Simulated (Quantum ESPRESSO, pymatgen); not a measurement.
# Which functional gets the lattice constants of AlN right?

AlN in the hexagonal space group P6₃mc, with a = 3.081 Å and c = 5.031 Å, as measured (doi:10.1039/C5TC00475F). The cell and the atoms were relaxed at zero pressure with seven functionals in Quantum ESPRESSO.

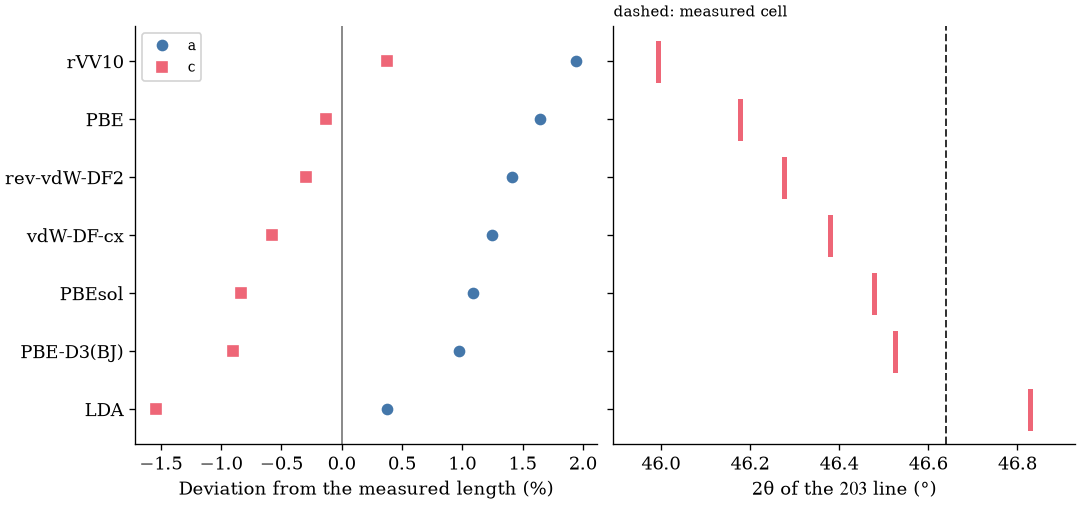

The volume deviates by −0.8 % with LDA, the smallest cell, to +4.3 % with rVV10, the largest. LDA, PBEsol and PBE follow in their usual order: LDA binds most strongly, PBE least. The dispersion correction in PBE-D3(BJ) makes the cell's volume 2.1 % smaller than with PBE alone. Measured against experiment, every functional gives a smaller c/a, by 1.5 % or more. That can be an error that they share or lie with the measured cell, its temperature for one. In a powder pattern that matters: with X-rays of 0.8266 Å the (203) line stands at 46.64° for the measured cell and between 45.99° and 46.83° for the computed ones. The computed cells leave out thermal expansion and zero-point motion, which usually make a real cell slightly larger; the temperature of the measurement isn't recorded.

```
 functional  a (Å)  c (Å)  volume (%)
   measured  3.081  5.031            
        LDA  3.092  4.954        −0.8
 PBE-D3(BJ)  3.111  4.986        +1.0
     PBEsol  3.115  4.989        +1.3
  vdW-DF-cx  3.119  5.002        +1.9
rev-vdW-DF2  3.125  5.016        +2.5
        PBE  3.132  5.024        +3.2
      rVV10  3.141  5.050        +4.3
```

Measured cost of the runs behind these results (AlN), on shared hosts:

| program | run | level | atoms | k-mesh | cutoff | hardware | wall time |
| --- | --- | --- | --- | --- | --- | --- | --- |
| pymatgen | X-ray powder pattern | – | – | – | – | 3 threads of Intel Xeon at 2.80GHz (Skylake/Cascade Lake) | 2 s |
| Quantum ESPRESSO's pw.x | cell relaxation | PBE | 4 | 10×10×5 | 544.2 eV | 4 MPI ranks of Arm Neoverse V1 | 16 s |
| Quantum ESPRESSO's pw.x | cell relaxation | PBEsol | 4 | 10×10×5 | 544.2 eV | 4 MPI ranks of Arm Neoverse V1 | 14 s |
| Quantum ESPRESSO's pw.x | cell relaxation | LDA | 4 | 10×10×5 | 544.2 eV | 4 MPI ranks of Arm Neoverse V1 | 13 s |
| Quantum ESPRESSO's pw.x | cell relaxation | PBE-D3(BJ) | 4 | 10×10×5 | 544.2 eV | 4 MPI ranks of Arm Neoverse V1 | 14 s |
| Quantum ESPRESSO's pw.x | cell relaxation | vdW-DF-cx | 4 | 10×10×5 | 544.2 eV | 4 MPI ranks of Arm Neoverse V1 | 36 s |
| Quantum ESPRESSO's pw.x | cell relaxation | rVV10 | 4 | 10×10×5 | 544.2 eV | 4 MPI ranks of Arm Neoverse V1 | 24 s |
| Quantum ESPRESSO's pw.x | cell relaxation | rev-vdW-DF2 | 4 | 10×10×5 | 544.2 eV | 4 MPI ranks of Arm Neoverse V1 | 38 s |

[This study's Quantum ESPRESSO runs used version 7.5.]
